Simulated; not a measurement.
# Ti2Ag: which structure is lowest

Aim: relax 2 candidate structures of Ti2Ag by the same steps and rank them by energy.

Program: an electronic-structure code. Level of theory: DFT PBE, scalar-relativistic, plane waves, PAW. These are calculated values, not measurements.

1 further run of the same task is left out (it didn't finish).

## 1. The structure to begin with

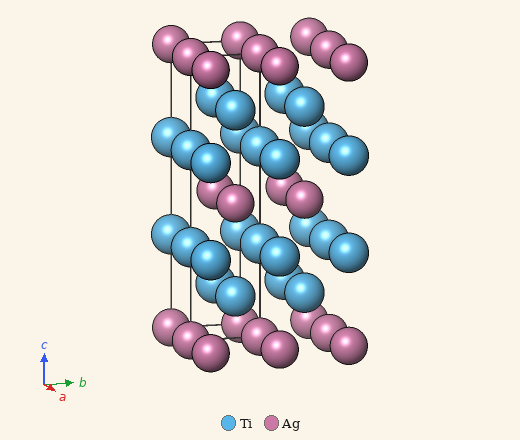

The starting structure, seen slightly off an axis (titanium blue, silver pink). 2×2×1 cells are drawn. Atoms on the faces are drawn again on the opposite ones. The cell drawn here is the conventional one.

Structure file:

```cif
data_structure
_symmetry_space_group_name_H-M 'I4/mmm'
_symmetry_Int_Tables_number 139
_cell_length_a 2.9453
_cell_length_b 2.9453
_cell_length_c 11.8239
_cell_angle_alpha 90.000
_cell_angle_beta 90.000
_cell_angle_gamma 90.000
_cell_volume 102.57
loop_
_atom_site_label
_atom_site_type_symbol
_atom_site_symmetry_multiplicity
_atom_site_Wyckoff_symbol
_atom_site_fract_x
_atom_site_fract_y
_atom_site_fract_z
_atom_site_occupancy
Ti1 Ti 4 e 0.00000 0.00000 0.32849 1
Ag1 Ag 2 a 0.00000 0.00000 0.00000 1
```

This is candidate A: structure listed in a database for this formula (I4/mmm, No. 139).

## 2. A first look at the start (candidate A)

input.yaml reads:

```yaml
crystal:
  lattice:
    - [-1.47266412, 1.47266412, 5.91195787]
    - [1.47266412, -1.47266412, 5.91195787]
    - [1.47266412, 1.47266412, -5.91195787]
  atoms:
    - { symbol: Ti, position: [0.32848938, 0.32848938, 0.0] }
    - { symbol: Ti, position: [0.67151062, 0.67151062, 0.0] }
    - { symbol: Ag, position: [0.0, 0.0, 0.0] }
basis:
  ecutwfc: 420
kpoints:
  mp_grid: { grid: [8, 8, 8] }
hamiltonian:
  xc: pbe
scf:
  occupations: { method: gaussian, width: 0.1 }
  lower_state_search: "off"
output:
  forces: true
  stress: true
  eigenvalues: true
```

The run is started by

```
$ dft run input.yaml --threads 1 --pin off --max-ram 2560MiB --backend cpu --events-out ev --progress --plain --runs-dir out
```

The program printed, cut to the lines that bear on the results:

```text
Warning: RAYON_NUM_THREADS=1 ignored (pool sized by the plan → 1); use --threads N
[...]
Pseudopotentials: kind: paw
Pseudopotential: Ti, paw, valence charge 12, recommended cutoff 420 eV (normal), Ti.paw
Pseudopotential: Ag, paw, valence charge 19, recommended cutoff 420 eV (normal), Ag.paw
Functional definition: PBE
[...]
Crystal: 3 atoms, lattice volume = 51.286 Å³
Basis set: ecut = 420 eV, 999 PW (Γ), FFT grids on a1+a3, a2+a3, a3, exchange–correlation on 40×40×90 points (8 copies of the dense FFT grid, shifted against one another)
Bands: 26, of which v1, the nominal top of the filled ones, is band 22 counted from 1 (21 counted from 0)
Symmetry: 16 space group operations
[...]
SCF iter   6: F=-12590.091457 eV  HF=-12590.091457 eV  |F-HF|=5.33e-8  |Δ(HF+E_count)|=   2.76e-9  Δρ=1.06e-5  dr2=7.90e-8  ethr=2.33e-10  ⟨swp⟩=4.2  Hψ=4976  notcnv=0
[...]
SCF converged after 6 iterations
Free energy (F): -12590.091457 eV
[...]
E sigma→0 (E₀):  -12590.085656 eV
Entropy (-TS):   -0.011601 eV (-3.867 meV/atom)
Fermi energy:    15.031197 eV
[...]
--- Forces (eV/Å), atoms counted from 1 ---
  atom   1  Ti     0.00000000     0.00000000    -0.05178843
  atom   2  Ti     0.00000000     0.00000000     0.05178843
  atom   3  Ag    -0.00000000     0.00000000     0.00000000
[...]
--- Stress (GPa, compression-positive) ---
        1.707720       0.000000      -0.000000
        0.000000       1.707720       0.000000
        0.000000       0.000000       2.247394
  P = ⅓ Tr σ = 1.8876 GPa (18.876 kbar)
--- Band table (eV; the first three rows and the last of 59) ---
[... band rows left out ...]
[...]
```

It took 2.7 s on 1 thread of Intel Xeon Platinum 8488C (Sapphire Rapids), shared host; peak memory 0.39 GiB.

From the probe: pressure 1.9 GPa, largest force 0.05 eV/Å, gap on this mesh none (metal). By this gap the next run takes a mesh of 22×22×22.

## 3. Relaxing cell and atoms (candidate A)

Edit input.yaml of step 2 so:

```diff
@@ -12,3 +12,3 @@
 kpoints:
-  mp_grid: { grid: [8, 8, 8] }
+  mp_grid: { grid: [22, 22, 22] }
 hamiltonian:
@@ -17,3 +17,2 @@
   occupations: { method: gaussian, width: 0.1 }
-  lower_state_search: "off"
 output:
@@ -22 +21,6 @@
   eigenvalues: true
+relax:
+  adjacent_minimum: "off"
+  f_tol: 0.01
+  max_steps: 80
+  cell: { stress_tol: 0.05 }
```

The run is started by

```
$ dft run input.yaml --threads 1 --pin off --max-ram 2560MiB --backend cpu --events-out ev --progress --plain --runs-dir out
```

The program printed:

```text
Warning: RAYON_NUM_THREADS=1 ignored (pool sized by the plan → 1); use --threads N
basis.fft_grid_basis auto: the FFT boxes are laid along the combinations [[1, 0, 1], [0, 1, 1], [0, 0, 1]] of the cell's own vectors, 2.945, 2.945 and 6.268 Å long. The dense box has 20×20×45 points. Along the cell's own vectors, as sized, it would have 45×45×45, 5.06 times as many. Of the 16 symmetry operations that the crystal satisfies within crystal.symmetry.tolerance (time reversal apart; of a slab, those that keep its plane) the dense box along the cell's own vectors carries 16, and the one as laid loses 12 of those. basis.fft_grid_basis: typed keeps the cell's own vectors: state it where this run's energies or levels are differenced outside the engine with another run's, or held beside a run that keeps those vectors.
Engine: dft, x86_64-unknown-linux-gnu
[... 4 set-up lines as earlier in the session ...]
  parameter kappa = 0.804
  parameter beta = 0.06672455060314922
  exchange = pbe_x(kappa = kappa, mu = beta*pi^2/3)
  correlation = pbe_c(beta = beta)
Crystal: 3 atoms, lattice volume = 51.286 Å³
Basis set: ecut = 420 eV, 999 PW (Γ), FFT grids on a1+a3, a2+a3, a3, exchange–correlation on 40×40×90 points (8 copies of the dense FFT grid, shifted against one another)
Bands: 26, of which v1, the nominal top of the filled ones, is band 22 counted from 1 (21 counted from 0)
[... 1 set-up line as earlier in the session ...]
Space group: I4/mmm (ITA 139), of the structure as read, at distance tolerance 3.7e-5 Å
k-points: 834 of 10648
Non-local potential: Ti, projectors of the file, l = 0: 3, l = 1: 2, l = 2: 3, l = 3: 1
Non-local potential: Ag, projectors of the file, l = 0: 3, l = 1: 2, l = 2: 2, l = 3: 1
PAW form: soft (Blöchl's): semilocal exchange-correlation on the pseudo side does not see the compensation charge
PAW one-centre angular grid: Ti, 590 points (default); XC on 64 Gauss nodes
PAW one-centre angular grid: Ag, 590 points (default); XC on 64 Gauss nodes
Initial density: superposition of atomic densities (neutral atoms: chi_scale 0, normalization atom), corrected by the library's trained network
Initial wavefunctions: pseudopotential atomic-orbital guess
Functional: x = pbe(κ = 0.804, μ = 0.2195149727645171), c = pbe(β = 0.06672455060314922)
SCF iter   1: F=—  HF=-12590.088744 eV  |F-HF|=—  |Δ(HF+E_count)|=         —  Δρ=4.97e-3  dr2=9.05e-3  ethr=1.77e-3  ⟨swp⟩=3.0  Hψ=66061  notcnv=0
preconditioner: auto → Kerker (q_TF=auto, 2.649 Å⁻¹)  [metal: Δε(μ)=0.001 eV  Ē_g=4.665 eV  σ=0.100 eV  W_gap=0.00  n_scr=12 (ndim 8)  ℏωp=22.6 eV  f_vac=0.000  D(μ)=1.89/eV (n_scr^D=12)]
SCF iter   2: F=—  HF=-12590.089820 eV  |F-HF|=—  |Δ(HF+E_count)|=   1.08e-3  Δρ=3.05e-3  dr2=3.89e-3  ethr=2.11e-5  ⟨swp⟩=1.0  Hψ=28364  notcnv=0
SCF iter   3: F=—  HF=-12590.090028 eV  |F-HF|=—  |Δ(HF+E_count)|=   2.09e-4  Δρ=3.66e-4  dr2=7.59e-5  ethr=9.05e-6  ⟨swp⟩=2.0  Hψ=26557  notcnv=0
SCF iter   4: F=—  HF=-12590.090066 eV  |F-HF|=—  |Δ(HF+E_count)|=   3.81e-5  Δρ=1.26e-4  dr2=7.49e-6  ethr=1.77e-7  ⟨swp⟩=2.0  Hψ=28515  notcnv=0
SCF iter   5: F=—  HF=-12590.090065 eV  |F-HF|=—  |Δ(HF+E_count)|=   1.34e-6  Δρ=3.84e-5  dr2=1.12e-6  ethr=1.74e-8  ⟨swp⟩=2.1  Hψ=34975  notcnv=0
SCF iter   6: F=-12590.090065 eV  HF=-12590.090065 eV  |F-HF|=6.68e-8  |Δ(HF+E_count)|=   6.96e-8  Δρ=9.92e-6  dr2=9.18e-8  ethr=2.33e-10  ⟨swp⟩=2.9  Hψ=75543  notcnv=0
SCF 1 converged in 6 iterations: F = -12590.090065 eV  dr2 = 9.18e-8
relax step   1: F+E_penalty+E_count = -12590.09006481 eV  Δ(F+E_penalty+E_count) = +0.000e0 eV  max|allowed force component| = 6.845e-2 eV/Å  Δτ_max = 0.0000 Å  P = +1.836 GPa  Ω = 51.286 Å³  (6 SCF iters, dr2 threshold 1.00e-7 eV, accepted)
Crystal: 3 atoms, lattice volume = 53.172 Å³
Basis set: ecut = 420 eV, 1017 PW (Γ), FFT grids on a1+a3, a2+a3, a3, exchange–correlation on 40×40×90 points (8 copies of the dense FFT grid, shifted against one another)
Initial density: handed on by an earlier stage of this run
Initial wavefunctions: those handed on with the density
iter 1 solved again at ethr=2.07e-4 eV; its pass at ethr=3.10e-3 eV (dr2=8.89e-2 eV) is discarded
SCF iter   1: F=—  HF=-12590.103808 eV  |F-HF|=—  |Δ(HF+E_count)|=         —  Δρ=8.03e-3  dr2=8.94e-2  ethr=2.07e-4  ⟨swp⟩=1.0  Hψ=113850  notcnv=0
preconditioner: auto → Kerker (q_TF=auto, 2.633 Å⁻¹)  [metal: Δε(μ)=0.004 eV  Ē_g=4.648 eV  σ=0.100 eV  W_gap=0.02  n_scr=20 (ndim 8)  ℏωp=22.2 eV  f_vac=0.000  D(μ)=1.90/eV (n_scr^D=12)]
SCF iter   2: F=—  HF=-12590.092268 eV  |F-HF|=—  |Δ(HF+E_count)|=   1.15e-2  Δρ=3.16e-3  dr2=2.32e-2  ethr=2.07e-4  ⟨swp⟩=1.7  Hψ=22335  notcnv=0
SCF iter   3: F=—  HF=-12590.088697 eV  |F-HF|=—  |Δ(HF+E_count)|=   3.57e-3  Δρ=1.11e-3  dr2=2.99e-3  ethr=5.39e-5  ⟨swp⟩=1.8  Hψ=23502  notcnv=0
SCF iter   4: F=—  HF=-12590.088170 eV  |F-HF|=—  |Δ(HF+E_count)|=   5.27e-4  Δρ=2.67e-4  dr2=6.08e-5  ethr=6.94e-6  ⟨swp⟩=1.5  Hψ=28820  notcnv=0
SCF iter   5: F=—  HF=-12590.088182 eV  |F-HF|=—  |Δ(HF+E_count)|=   1.20e-5  Δρ=7.73e-5  dr2=4.49e-6  ethr=1.41e-7  ⟨swp⟩=2.1  Hψ=31619  notcnv=0
SCF iter   6: F=—  HF=-12590.088182 eV  |F-HF|=—  |Δ(HF+E_count)|=   7.24e-7  Δρ=2.11e-5  dr2=3.02e-7  ethr=1.04e-8  ⟨swp⟩=2.1  Hψ=30528  notcnv=0
SCF iter   7: F=-12590.088182 eV  HF=-12590.088182 eV  |F-HF|=2.89e-8  |Δ(HF+E_count)|=   7.04e-8  Δρ=7.24e-6  dr2=4.16e-8  ethr=6.98e-10  ⟨swp⟩=5.2  Hψ=83316  notcnv=0
SCF 2 converged in 7 iterations: F = -12590.088182 eV  dr2 = 4.16e-8
relax step   2: F+E_penalty+E_count = -12590.08818153 eV  Δ(F+E_penalty+E_count) = +1.883e-3 eV  max|allowed force component| = 9.228e-2 eV/Å  Δτ_max = 0.0182 Å  P = -1.989 GPa  Ω = 53.172 Å³  energy of the carried Pulay correction = -3.786e-4 eV  (7 SCF iters, dr2 threshold 3.00e-7 eV, rejected (line search))
Crystal: 3 atoms, lattice volume = 52.034 Å³
iter 1 solved again at ethr=7.31e-5 eV; its pass at ethr=3.10e-3 eV (dr2=3.14e-2 eV) is discarded
SCF iter   1: F=—  HF=-12590.100880 eV  |F-HF|=—  |Δ(HF+E_count)|=         —  Δρ=4.85e-3  dr2=3.07e-2  ethr=7.31e-5  ⟨swp⟩=1.0  Hψ=113185  notcnv=0
preconditioner: auto → Kerker (q_TF=auto, 2.643 Å⁻¹)  [metal: Δε(μ)=0.005 eV  Ē_g=4.505 eV  σ=0.100 eV  W_gap=0.03  n_scr=12 (ndim 8)  ℏωp=22.4 eV  f_vac=0.000  D(μ)=2.01/eV (n_scr^D=12)]
SCF iter   2: F=—  HF=-12590.097072 eV  |F-HF|=—  |Δ(HF+E_count)|=   3.81e-3  Δρ=1.87e-3  dr2=7.65e-3  ethr=7.14e-5  ⟨swp⟩=1.7  Hψ=22321  notcnv=0
SCF iter   3: F=—  HF=-12590.095873 eV  |F-HF|=—  |Δ(HF+E_count)|=   1.20e-3  Δρ=6.64e-4  dr2=1.14e-3  ethr=1.78e-5  ⟨swp⟩=1.4  Hψ=22638  notcnv=0
SCF iter   4: F=—  HF=-12590.095663 eV  |F-HF|=—  |Δ(HF+E_count)|=   2.10e-4  Δρ=1.79e-4  dr2=2.25e-5  ethr=2.65e-6  ⟨swp⟩=2.0  Hψ=28108  notcnv=0
SCF iter   5: F=—  HF=-12590.095709 eV  |F-HF|=—  |Δ(HF+E_count)|=   4.56e-5  Δρ=5.30e-5  dr2=1.81e-6  ethr=5.23e-8  ⟨swp⟩=2.0  Hψ=29213  notcnv=0
SCF iter   6: F=—  HF=-12590.095710 eV  |F-HF|=—  |Δ(HF+E_count)|=   9.30e-7  Δρ=1.37e-5  dr2=1.26e-7  ethr=4.21e-9  ⟨swp⟩=2.3  Hψ=32316  notcnv=0
SCF iter   7: F=—  HF=-12590.095710 eV  |F-HF|=—  |Δ(HF+E_count)|=   2.80e-8  Δρ=4.87e-6  dr2=1.75e-8  ethr=2.94e-10  ⟨swp⟩=2.7  Hψ=37181  notcnv=0
SCF iter   8: F=—  HF=-12590.095710 eV  |F-HF|=—  |Δ(HF+E_count)|=   2.79e-9  Δρ=8.57e-7  dr2=3.85e-10  ethr=4.07e-11  ⟨swp⟩=2.0  Hψ=29134  notcnv=0
SCF iter   9: F=—  HF=-12590.095710 eV  |F-HF|=—  |Δ(HF+E_count)|=  5.46e-12  Δρ=2.53e-7  dr2=3.40e-11  ethr=1.00e-12  ⟨swp⟩=5.2  Hψ=92618  notcnv=0
SCF iter  10: F=-12590.095710 eV  HF=-12590.095710 eV  |F-HF|=3.64e-12  |Δ(HF+E_count)|=    0.00e0  Δρ=1.04e-7  dr2=4.49e-12  ethr=1.00e-12  ⟨swp⟩=5.0  Hψ=84834  notcnv=0
SCF 3 converged in 10 iterations: F = -12590.095710 eV  dr2 = 4.49e-12
relax step   3: F+E_penalty+E_count = -12590.09570963 eV  Δ(F+E_penalty+E_count) = -5.645e-3 eV  max|allowed force component| = 7.586e-3 eV/Å  Δτ_max = 0.0071 Å  P = +0.203 GPa  Ω = 52.034 Å³  energy of the carried Pulay correction = -1.518e-4 eV  (10 SCF iters, accepted)
[... 12 lines left out ...]
relax step   4: F+E_penalty+E_count = -12590.09617780 eV  Δ(F+E_penalty+E_count) = -4.682e-4 eV  max|allowed force component| = 3.880e-3 eV/Å  Δτ_max = 0.0015 Å  P = -0.066 GPa  Ω = 52.160 Å³  energy of the carried Pulay correction = -1.771e-4 eV  (6 SCF iters, dr2 threshold 3.00e-7 eV, accepted)
[... 11 lines left out ...]
relax step   5: F+E_penalty+E_count = -12590.09648459 eV  Δ(F+E_penalty+E_count) = -3.068e-4 eV  max|allowed force component| = 8.432e-4 eV/Å  Δτ_max = 0.0016 Å  P = -0.131 GPa  Ω = 52.188 Å³  energy of the carried Pulay correction = -1.828e-4 eV  (6 SCF iters, dr2 threshold 7.30e-8 eV, accepted)
[... 11 lines left out ...]
relax step   6: F+E_penalty+E_count = -12590.09655712 eV  Δ(F+E_penalty+E_count) = -7.253e-5 eV  max|allowed force component| = 1.525e-4 eV/Å  Δτ_max = 0.0004 Å  P = +0.000 GPa  Ω = 52.124 Å³  energy of the carried Pulay correction = -1.700e-4 eV  (6 SCF iters, dr2 threshold 6.67e-8 eV, accepted)
Initial wavefunctions: pseudopotential atomic-orbital guess (no wavefunctions were taken with the density)
iter 1 solved again at ethr=4.67e-9 eV; its pass at ethr=3.10e-3 eV (dr2=2.01e-6 eV) is discarded
SCF iter   1: F=—  HF=-12590.096597 eV  |F-HF|=—  |Δ(HF+E_count)|=         —  Δρ=1.77e-4  dr2=4.54e-7  ethr=4.67e-9  ⟨swp⟩=3.3  Hψ=128725  notcnv=0
preconditioner: auto → Kerker (q_TF=auto, 2.642 Å⁻¹)  [metal: Δε(μ)=0.006 eV  Ē_g=4.584 eV  σ=0.100 eV  W_gap=0.04  n_scr=12 (ndim 8)  ℏωp=22.4 eV  f_vac=0.000  D(μ)=2.11/eV (n_scr^D=20)]
SCF iter   2: F=—  HF=-12590.096701 eV  |F-HF|=—  |Δ(HF+E_count)|=   1.03e-4  Δρ=8.98e-5  dr2=1.14e-7  ethr=1.05e-9  ⟨swp⟩=1.0  Hψ=21684  notcnv=0
SCF iter   3: F=—  HF=-12590.096713 eV  |F-HF|=—  |Δ(HF+E_count)|=   1.27e-5  Δρ=4.59e-6  dr2=1.15e-9  ethr=2.65e-10  ⟨swp⟩=2.1  Hψ=29197  notcnv=0
SCF iter   4: F=—  HF=-12590.096713 eV  |F-HF|=—  |Δ(HF+E_count)|=   2.76e-8  Δρ=5.82e-7  dr2=2.05e-10  ethr=2.68e-12  ⟨swp⟩=2.1  Hψ=37525  notcnv=0
iter 5 did not close the SCF: its close was put off for the readings that it lacked (scf_convergence_deferred on its scf_iter line)
SCF iter   5: F=-12590.096713 eV  HF=-12590.096713 eV  |F-HF|=3.64e-12  |Δ(HF+E_count)|=  6.55e-11  Δρ=9.09e-8  dr2=7.45e-12  ethr=1.00e-12  ⟨swp⟩=1.1  Hψ=21731  notcnv=0
SCF iter   6: F=-12590.096713 eV  HF=-12590.096713 eV  |F-HF|=0.00e0  |Δ(HF+E_count)|=  3.64e-12  Δρ=3.06e-8  dr2=4.95e-13  ethr=1.00e-12  ⟨swp⟩=3.6  Hψ=83845  notcnv=0
SCF 7 converged in 6 iterations: F = -12590.096713 eV  dr2 = 4.95e-13
relax step   7: F+E_penalty+E_count = -12590.09671345 eV  Δ(F+E_penalty+E_count) = -1.563e-4 eV  max|allowed force component| = 1.605e-4 eV/Å  Δτ_max = 0.0000 Å  P = -0.002 GPa  Ω = 52.124 Å³  stress off target by 4.02e-3 GPa  SCF on the basis re-selected at this cell (its energy is not comparable with the rows above)  (6 SCF iters)
basis re-selected at this cell: Δ(F+E_penalty+E_count) = -1.563e-4 eV, ΔP = -0.003 GPa vs the last step (what re-selecting the basis moved, of the pressure what is left beyond the Pulay correction that the steps carried, after the strain that the cell walked since its last selection, with what the two solves' SCF thresholds leave and, on support functions, any second-order correction that the steps lacked; it is no measure of the basis error at this ecutwfc). This SCF's stress stands 4.02e-3 GPa from its target on what of the cell is left free (relax.cell.stress_tol is 5.00e-2 GPa) and its largest allowed force component is 1.61e-4 eV/Å (relax.f_tol is 1.00e-2 eV/Å): within both
SCF converged after 6 iterations
Free energy (F): -12590.096713 eV
Harris-Foulkes:  -12590.096713 eV  (|F-HF|=0.00e0)
Internal energy: -12590.086167 eV  (E = F + TS)
E sigma→0 (E₀):  -12590.091440 eV
Entropy (-TS):   -0.010546 eV (-3.515 meV/atom)
Fermi energy:    14.739055 eV
--- Per-component energies (eV) ---
  E_band       = -580.009533
  E_kinetic    = 1070.487212
  E_local      = -4130.228591  (includes V_loc(G=0)·N_el)
  E_nonlocal   = 93.785415
  E_hartree    = 1807.759823
  E_xc         = -380.434195
  E_vxc        = -479.638868  (∫ρ·V_xc dr)
  E_paw        = -5995.013999  (= ΣΔE_a)
  E_vpaw       = -749.934852  (= ΣTr[D̂ρ^β])
  E_aug_tail   = 0.000541  (compensation charges beyond the density's cutoff)
  E_ewald      = -5056.442374
  E_smearing   = -0.010546  (= −TS)
  E_closure    = 0.000000  (closes the sum)
  Σ components = -12590.096713   (vs F -12590.096713, Δ=0.00e0)
--- Forces (eV/Å), atoms counted from 1 ---
  atom   1  Ti     0.00000000    -0.00000000     0.00016055
  atom   2  Ti     0.00000000     0.00000000    -0.00016055
  atom   3  Ag     0.00000000     0.00000000     0.00000000
  max |Σ_I F_I| component: 1.04e-17 eV/Å
--- Stress (GPa, compression-positive) ---
       -0.004025       0.000000       0.000000
        0.000000      -0.004025       0.000000
        0.000000      -0.000000       0.001466
  P = ⅓ Tr σ = -0.0022 GPa (-0.022 kbar)
--- Band table (eV; the first three rows and the last of 834) ---
  k-point 0: bands = ["-77.7966", "-42.2593", "-42.1376", "-41.2425", "-41.2158", "-41.2158", "-18.6498", "-18.3783", "-18.3783", "-18.2715", "-18.1902", "-18.1902", "7.7078", "8.7512", "8.9705", "10.2497", "10.2497", "10.7699", "11.5790", "13.0762", "13.1609", "15.0126", "15.3049", "15.9105", "15.9105", "16.9613"]
  k-point 1: bands = ["-77.7964", "-42.2567", "-42.1373", "-41.2424", "-41.2170", "-41.2170", "-18.6478", "-18.3919", "-18.3853", "-18.2616", "-18.1984", "-18.1948", "7.7937", "8.7847", "9.0085", "10.2027", "10.2245", "10.7383", "11.6727", "13.0787", "13.2022", "15.0335", "15.1988", "15.8837", "16.0948", "16.7111"]
  k-point 2: bands = ["-77.7959", "-42.2490", "-42.1364", "-41.2420", "-41.2207", "-41.2207", "-18.6423", "-18.4212", "-18.4054", "-18.2427", "-18.2218", "-18.2082", "8.0469", "8.8848", "9.1156", "10.0840", "10.1528", "10.6466", "11.9292", "13.0890", "13.3195", "15.0615", "15.0936", "15.8128", "16.3997", "16.4178"]
  k-point 833: bands = ["-77.7966", "-42.2615", "-42.1352", "-41.2428", "-41.2157", "-41.2157", "-18.6436", "-18.3781", "-18.3781", "-18.2784", "-18.1904", "-18.1904", "8.2391", "8.7403", "9.3280", "9.5995", "10.2516", "10.2516", "10.7706", "13.2803", "13.4755", "14.8763", "15.6927", "15.6927", "16.3747", "16.9390"]
--- Relaxed structure (6 steps of the walk, 5 accepted, 1 SCFs on fresh bases) ---
  F+E_penalty+E_count = -12590.09671345 eV   max|allowed force component| = 1.605e-4 eV/Å   (the final SCF, on the basis selected at the relaxed cell)
  cell:  # Å, volume = 52.1243 Å³
    - [-1.4706464218683855, 1.4706464218683855, 6.025092084319994]
    - [1.4706464218683855, -1.4706464218683855, 6.025092084319994]
    - [1.4706464218683855, 1.4706464218683855, -6.025092084319994]
  atoms:
    - { symbol: Ti, position: [0.3275898325520449, 0.3275898325520449, 1.717052438024816e-35] }
    - { symbol: Ti, position: [0.6724101674479549, 0.6724101674479549, -1.673644402369406e-35] }
    - { symbol: Ag, position: [-1.8339139018348685e-20, -1.8339139018348676e-20, -3.950604414582854e-35] }
```

It took 4.8 min on 1 thread of Intel Xeon Platinum 8488C (Sapphire Rapids), shared host; peak memory 1.1 GiB.

Step by step:

| step | E - E(step 1) (eV/cell) | largest force component (eV/Å) | pressure (GPa) | volume (Å³) |
| --- | --- | --- | --- | --- |
| 1 | 0.0000 | 0.0685 | 1.84 | 51.29 |
| 2 | 0.0019 | 0.0923 | -1.99 | 53.17 |
| 3 | -0.0056 | 0.0076 | 0.20 | 52.03 |
| 4 | -0.0061 | 0.0039 | -0.07 | 52.16 |
| 5 | -0.0064 | 0.0008 | -0.13 | 52.19 |
| 6 | -0.0065 | 0.0002 | 0.00 | 52.12 |
| 7 | -0.0066 | 0.0002 | 0.00 | 52.12 |

Step 1 is the start. Step 7 repeats the geometry before it on a plane-wave basis chosen anew for that cell, so its energy need not be comparable with the rows above. Step 2 was tried and not accepted.

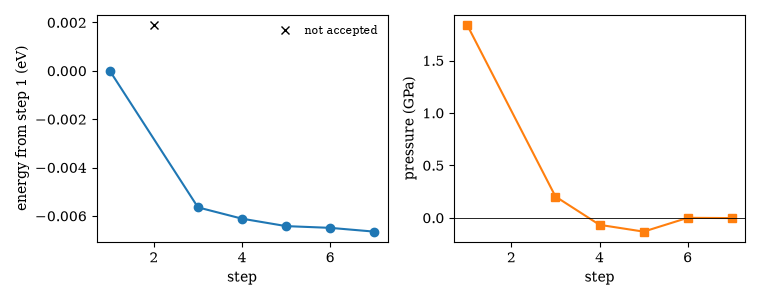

Energy and pressure along the relaxation.

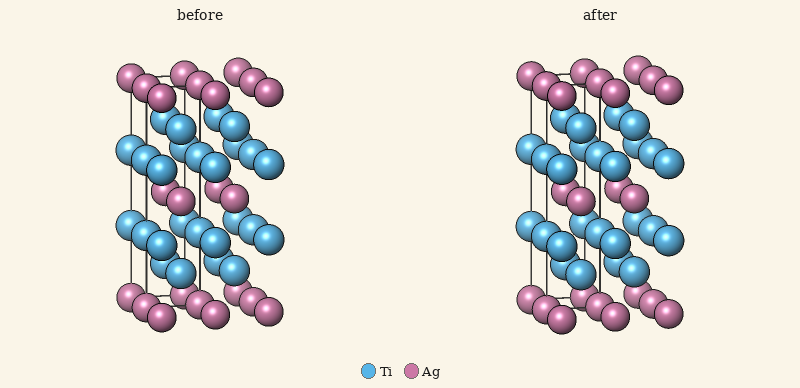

The structure before (left) and after (right) the relaxation, drawn at the same scale.

Lengths and angles in the start's conventional setting:

|  | before | after | change |
| --- | --- | --- | --- |
| a (Å) | 2.945 | 2.941 | -0.1 % |
| b (Å) | 2.945 | 2.941 | -0.1 % |
| c (Å) | 11.824 | 12.050 | +1.9 % |
| volume (Å³/atom) | 17.10 | 17.37 | +1.6 % |
| shortest distance (Å) | 2.790 | 2.797 | +0.3 % |
| space group (0.01 Å) | I4/mmm | I4/mmm | same |

The run keeps the 16 symmetry operations of the start, so it could not have lowered the symmetry.

(Continued in part 2 of 3.)
